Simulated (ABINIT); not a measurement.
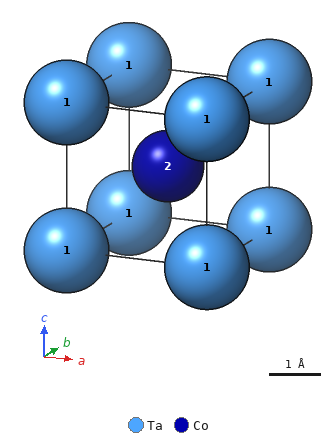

Fig. 1: The structure as given in the input (spheres-only view of the cell of the calculation, seen slightly off an axis; atoms are numbered from 1 in the order of the input). An atom can appear more than once, as a periodic image.

Phonon calculation of TaCo (part 1 of 4)

TaCo (2 atoms in the cell), computed with Kohn-Sham DFT of a periodic cell, PBEsol, PseudoDojo NC SR PBEsol v0.4.1 standard, spin-polarised (ABINIT 10.8.3).

The structure derives from a Materials Project entry.

Input file:
```
ndtset 2

pp_dirpath "./"
pseudos "Ta.upf, Co.upf"

acell 5.7984337511 5.7984337511 5.7984337511
rprim
     1.0000000000     0.0000000000     0.0000000000
     0.0000000000     1.0000000000     0.0000000000
     0.0000000000     0.0000000000     1.0000000000
ntypat 2
znucl 73 27
natom 2
typat 1 2
xred
            0.0            0.0            0.0
            1/2            1/2            1/2

ecut 42.0

ngkpt 12 12 12
nshiftk 1
shiftk 0.0 0.0 0.0

ixc -116133

nband 24
occopt 7
tsmear 0.00499791

nsppol 2
spinat
     0.0000000000     0.0000000000     0.0000000000
     0.0000000000     0.0000000000     2.0000000000

nstep 80

prteig 0
prtebands 0
prtwf 0
prtden 0
prtpot 0

kptopt1 1
tolvrs1 1.0e-15
prtwf1 1
tolwfr1 1.0e-14
nbdbuf1 4
nline1 6

rfphon2 1
rfatpol2 1 2
rfdir2 1 1 1
getwfk2 1
kptopt2 2
nqpt2 1
qpt2 0.0 0.0 0.0
tolvrs2 1.0e-10
```

File mrgddb.in:
```
merged_DDB
TaCo
2
runo_DS1_DDB
runo_DS2_DDB
```

File anaddb.abi:
```
ddb_filepath "merged_DDB"
output_file "anaddb.abo"
outdata_prefix "ana"
asr 2
chneut 0
dipdip 0
dieflag 0
enunit 0
eivec 1
nph1l 1
qph1l 0.0 0.0 0.0 1.0
```

Launched with:
```bash
mpirun --bind-to none -np 4 abinit run.abi > log 2>&1
mrgddb < mrgddb.in > mrgddb.log 2>&1
anaddb anaddb.abi > anaddb.log 2>&1
```

Output:
```
.Version 10.8.3 of ABINIT
 DATASET    1 : space group Pm -3 m (#221); Bravais cP (primitive cubic)
================================================================================
 Values of the parameters that define the memory need for DATASET  1.
     intxc =       0    ionmov =       0      iscf =       7    lmnmax =       8
     lnmax =       8     mgfft =      36  mpssoang =       4    mqgrid =    3001
     natom =       2  nloc_mem =       1    nspden =       2   nspinor =       1
    nsppol =       2      nsym =      48    n1xccc =    2501    ntypat =       2
    occopt =       7   xclevel =       2
       mpw =        2557          nfft =       46656          nkpt =          84
================================================================================
================================================================================

 DATASET    2 : space group Pm -3 m (#221); Bravais cP (primitive cubic)
================================================================================
 Values of the parameters that define the memory need for DATASET  2 (RF).
     intxc =       0      iscf =       7    lmnmax =       8     lnmax =       8
     mgfft =      36  mpssoang =       4    mqgrid =    3001     natom =       2
  nloc_mem =       1    nspden =       2   nspinor =       1    nsppol =       2
      nsym =      48    n1xccc =    2501    ntypat =       2    occopt =       7
   xclevel =       2
      nfft =       46656          nkpt =         868
================================================================================
================================================================================

--------------------------------------------------------------------------------
------------- Echo of variables that govern the present computation ------------
--------------------------------------------------------------------------------
 -outvars: echo values of preprocessed input variables --------
            acell      5.7984337511E+00  5.7984337511E+00  5.7984337511E+00 Bohr
              amu      1.80947900E+02  5.89332000E+01
             ecut      4.20000000E+01 Hartree
           getwfk1          0
           getwfk2          1
                       outvar_i_n : Printing only first  50 k-points.
              ixc     -116133
           jdtset        1    2
                       outvar_i_n : Printing only first  50 k-points.
           kptopt1          1
           kptopt2          2
         kptrlatt       12    0    0      0   12    0      0    0   12
          kptrlen      6.95812050E+01
            natom           2
            nband1         24
            nband2         24
           nbdbuf1          4
           nbdbuf2          2
           ndtset           2
            ngfft          36      36      36
             nkpt1         84
             nkpt2        868
            nline1          6
            nline2          4
             nqpt1          0
             nqpt2          1
           nspden           2
           nsppol           2
            nstep          80
             nsym          48
           ntypat           2
                       prtocc : prtvol=0, do not print more k-points.
                       1.000000  1.000000  1.000000  1.000000  1.000000  1.000000
                       1.000000  1.000000  1.000000  1.000000  1.000000  1.000000
                       1.000000  1.000000  1.000000  0.000000  0.000000  0.000000
                       0.000000  0.000000  0.000000  0.000000  0.000000  0.000000
                       1.000000  1.000000  1.000000  1.000000  1.000000  1.000000
                       1.000000  1.000000  1.000000  1.000000  1.000000  1.000000
                       1.000000  1.000000  1.000000  0.000000  0.000000  0.000000
                       0.000000  0.000000  0.000000  0.000000  0.000000  0.000000
                       1.000000  1.000000  1.000000  1.000000  1.000000  1.000000
                       1.000000  1.000000  1.000000  1.000000  1.000000  1.000000
                       1.000000  1.000000  1.000000  0.000000  0.000000  0.000000
                       0.000000  0.000000  0.000000  0.000000  0.000000  0.000000
                       1.000000  1.000000  1.000000  1.000000  1.000000  1.000000
                       1.000000  1.000000  1.000000  1.000000  1.000000  1.000000
                       1.000000  1.000000  1.000000  0.000000  0.000000  0.000000
                       0.000000  0.000000  0.000000  0.000000  0.000000  0.000000
                       1.000000  1.000000  1.000000  1.000000  1.000000  1.000000
                       1.000000  1.000000  1.000000  1.000000  1.000000  1.000000
                       1.000000  1.000000  1.000000  0.000000  0.000000  0.000000
                       0.000000  0.000000  0.000000  0.000000  0.000000  0.000000
                       1.000000  1.000000  1.000000  1.000000  1.000000  1.000000
                       1.000000  1.000000  1.000000  1.000000  1.000000  1.000000
                       1.000000  1.000000  1.000000  0.000000  0.000000  0.000000
                       0.000000  0.000000  0.000000  0.000000  0.000000  0.000000
                       1.000000  1.000000  1.000000  1.000000  1.000000  1.000000
                       1.000000  1.000000  1.000000  1.000000  1.000000  1.000000
                       1.000000  1.000000  1.000000  0.000000  0.000000  0.000000
                       0.000000  0.000000  0.000000  0.000000  0.000000  0.000000
                       1.000000  1.000000  1.000000  1.000000  1.000000  1.000000
                       1.000000  1.000000  1.000000  1.000000  1.000000  1.000000
                       1.000000  1.000000  1.000000  0.000000  0.000000  0.000000
                       0.000000  0.000000  0.000000  0.000000  0.000000  0.000000
                       1.000000  1.000000  1.000000  1.000000  1.000000  1.000000
                       1.000000  1.000000  1.000000  1.000000  1.000000  1.000000
                       1.000000  1.000000  1.000000  0.000000  0.000000  0.000000
                       0.000000  0.000000  0.000000  0.000000  0.000000  0.000000
                       1.000000  1.000000  1.000000  1.000000  1.000000  1.000000
                       1.000000  1.000000  1.000000  1.000000  1.000000  1.000000
                       1.000000  1.000000  1.000000  0.000000  0.000000  0.000000
                       0.000000  0.000000  0.000000  0.000000  0.000000  0.000000
                       1.000000  1.000000  1.000000  1.000000  1.000000  1.000000
                       1.000000  1.000000  1.000000  1.000000  1.000000  1.000000
                       1.000000  1.000000  1.000000  0.000000  0.000000  0.000000
                       0.000000  0.000000  0.000000  0.000000  0.000000  0.000000
                       1.000000  1.000000  1.000000  1.000000  1.000000  1.000000
                       1.000000  1.000000  1.000000  1.000000  1.000000  1.000000
                       1.000000  1.000000  1.000000  0.000000  0.000000  0.000000
                       0.000000  0.000000  0.000000  0.000000  0.000000  0.000000
                       1.000000  1.000000  1.000000  1.000000  1.000000  1.000000
                       1.000000  1.000000  1.000000  1.000000  1.000000  1.000000
                       1.000000  1.000000  1.000000  0.000000  0.000000  0.000000
                       0.000000  0.000000  0.000000  0.000000  0.000000  0.000000
                       1.000000  1.000000  1.000000  1.000000  1.000000  1.000000
                       1.000000  1.000000  1.000000  1.000000  1.000000  1.000000
                       1.000000  1.000000  1.000000  0.000000  0.000000  0.000000
                       0.000000  0.000000  0.000000  0.000000  0.000000  0.000000
                       1.000000  1.000000  1.000000  1.000000  1.000000  1.000000
                       1.000000  1.000000  1.000000  1.000000  1.000000  1.000000
                       1.000000  1.000000  1.000000  0.000000  0.000000  0.000000
                       0.000000  0.000000  0.000000  0.000000  0.000000  0.000000
                       1.000000  1.000000  1.000000  1.000000  1.000000  1.000000
                       1.000000  1.000000  1.000000  1.000000  1.000000  1.000000
                       1.000000  1.000000  1.000000  0.000000  0.000000  0.000000
                       0.000000  0.000000  0.000000  0.000000  0.000000  0.000000
                       1.000000  1.000000  1.000000  1.000000  1.000000  1.000000
                       1.000000  1.000000  1.000000  1.000000  1.000000  1.000000
                       1.000000  1.000000  1.000000  0.000000  0.000000  0.000000
                       0.000000  0.000000  0.000000  0.000000  0.000000  0.000000
                       1.000000  1.000000  1.000000  1.000000  1.000000  1.000000
                       1.000000  1.000000  1.000000  1.000000  1.000000  1.000000
                       1.000000  1.000000  1.000000  0.000000  0.000000  0.000000
                       0.000000  0.000000  0.000000  0.000000  0.000000  0.000000
                       1.000000  1.000000  1.000000  1.000000  1.000000  1.000000
                       1.000000  1.000000  1.000000  1.000000  1.000000  1.000000
                       1.000000  1.000000  1.000000  0.000000  0.000000  0.000000
                       0.000000  0.000000  0.000000  0.000000  0.000000  0.000000
                       1.000000  1.000000  1.000000  1.000000  1.000000  1.000000
                       1.000000  1.000000  1.000000  1.000000  1.000000  1.000000
                       1.000000  1.000000  1.000000  0.000000  0.000000  0.000000
                       0.000000  0.000000  0.000000  0.000000  0.000000  0.000000
                       1.000000  1.000000  1.000000  1.000000  1.000000  1.000000
                       1.000000  1.000000  1.000000  1.000000  1.000000  1.000000
                       1.000000  1.000000  1.000000  0.000000  0.000000  0.000000
                       0.000000  0.000000  0.000000  0.000000  0.000000  0.000000
                       1.000000  1.000000  1.000000  1.000000  1.000000  1.000000
                       1.000000  1.000000  1.000000  1.000000  1.000000  1.000000
                       1.000000  1.000000  1.000000  0.000000  0.000000  0.000000
                       0.000000  0.000000  0.000000  0.000000  0.000000  0.000000
                       1.000000  1.000000  1.000000  1.000000  1.000000  1.000000
                       1.000000  1.000000  1.000000  1.000000  1.000000  1.000000
                       1.000000  1.000000  1.000000  0.000000  0.000000  0.000000
                       0.000000  0.000000  0.000000  0.000000  0.000000  0.000000
                       1.000000  1.000000  1.000000  1.000000  1.000000  1.000000
                       1.000000  1.000000  1.000000  1.000000  1.000000  1.000000
                       1.000000  1.000000  1.000000  0.000000  0.000000  0.000000
                       0.000000  0.000000  0.000000  0.000000  0.000000  0.000000
                       1.000000  1.000000  1.000000  1.000000  1.000000  1.000000
                       1.000000  1.000000  1.000000  1.000000  1.000000  1.000000
                       1.000000  1.000000  1.000000  0.000000  0.000000  0.000000
                       0.000000  0.000000  0.000000  0.000000  0.000000  0.000000
                       1.000000  1.000000  1.000000  1.000000  1.000000  1.000000
                       1.000000  1.000000  1.000000  1.000000  1.000000  1.000000
                       1.000000  1.000000  1.000000  0.000000  0.000000  0.000000
                       0.000000  0.000000  0.000000  0.000000  0.000000  0.000000
                       1.000000  1.000000  1.000000  1.000000  1.000000  1.000000
                       1.000000  1.000000  1.000000  1.000000  1.000000  1.000000
                       1.000000  1.000000  1.000000  0.000000  0.000000  0.000000
                       0.000000  0.000000  0.000000  0.000000  0.000000  0.000000
                       1.000000  1.000000  1.000000  1.000000  1.000000  1.000000
                       1.000000  1.000000  1.000000  1.000000  1.000000  1.000000
                       1.000000  1.000000  1.000000  0.000000  0.000000  0.000000
                       0.000000  0.000000  0.000000  0.000000  0.000000  0.000000
                       1.000000  1.000000  1.000000  1.000000  1.000000  1.000000
                       1.000000  1.000000  1.000000  1.000000  1.000000  1.000000
                       1.000000  1.000000  1.000000  0.000000  0.000000  0.000000
                       0.000000  0.000000  0.000000  0.000000  0.000000  0.000000
                       1.000000  1.000000  1.000000  1.000000  1.000000  1.000000
                       1.000000  1.000000  1.000000  1.000000  1.000000  1.000000
                       1.000000  1.000000  1.000000  0.000000  0.000000  0.000000
                       0.000000  0.000000  0.000000  0.000000  0.000000  0.000000
                       1.000000  1.000000  1.000000  1.000000  1.000000  1.000000
                       1.000000  1.000000  1.000000  1.000000  1.000000  1.000000
                       1.000000  1.000000  1.000000  0.000000  0.000000  0.000000
                       0.000000  0.000000  0.000000  0.000000  0.000000  0.000000
                       1.000000  1.000000  1.000000  1.000000  1.000000  1.000000
                       1.000000  1.000000  1.000000  1.000000  1.000000  1.000000
                       1.000000  1.000000  1.000000  0.000000  0.000000  0.000000
                       0.000000  0.000000  0.000000  0.000000  0.000000  0.000000
                       1.000000  1.000000  1.000000  1.000000  1.000000  1.000000
                       1.000000  1.000000  1.000000  1.000000  1.000000  1.000000
                       1.000000  1.000000  1.000000  0.000000  0.000000  0.000000
                       0.000000  0.000000  0.000000  0.000000  0.000000  0.000000
                       1.000000  1.000000  1.000000  1.000000  1.000000  1.000000
                       1.000000  1.000000  1.000000  1.000000  1.000000  1.000000
                       1.000000  1.000000  1.000000  0.000000  0.000000  0.000000
                       0.000000  0.000000  0.000000  0.000000  0.000000  0.000000
                       1.000000  1.000000  1.000000  1.000000  1.000000  1.000000
                       1.000000  1.000000  1.000000  1.000000  1.000000  1.000000
                       1.000000  1.000000  1.000000  0.000000  0.000000  0.000000
                       0.000000  0.000000  0.000000  0.000000  0.000000  0.000000
                       1.000000  1.000000  1.000000  1.000000  1.000000  1.000000
                       1.000000  1.000000  1.000000  1.000000  1.000000  1.000000
                       1.000000  1.000000  1.000000  0.000000  0.000000  0.000000
                       0.000000  0.000000  0.000000  0.000000  0.000000  0.000000
                       1.000000  1.000000  1.000000  1.000000  1.000000  1.000000
                       1.000000  1.000000  1.000000  1.000000  1.000000  1.000000
                       1.000000  1.000000  1.000000  0.000000  0.000000  0.000000
                       0.000000  0.000000  0.000000  0.000000  0.000000  0.000000
                       1.000000  1.000000  1.000000  1.000000  1.000000  1.000000
                       1.000000  1.000000  1.000000  1.000000  1.000000  1.000000
                       1.000000  1.000000  1.000000  0.000000  0.000000  0.000000
                       0.000000  0.000000  0.000000  0.000000  0.000000  0.000000
                       1.000000  1.000000  1.000000  1.000000  1.000000  1.000000
                       1.000000  1.000000  1.000000  1.000000  1.000000  1.000000
                       1.000000  1.000000  1.000000  0.000000  0.000000  0.000000
                       0.000000  0.000000  0.000000  0.000000  0.000000  0.000000
```

Run time: the PBEsol phonon run behind this needed 16 min (wall time) on 4 MPI ranks of Arm Neoverse V1. The host was shared, so the time is rough.
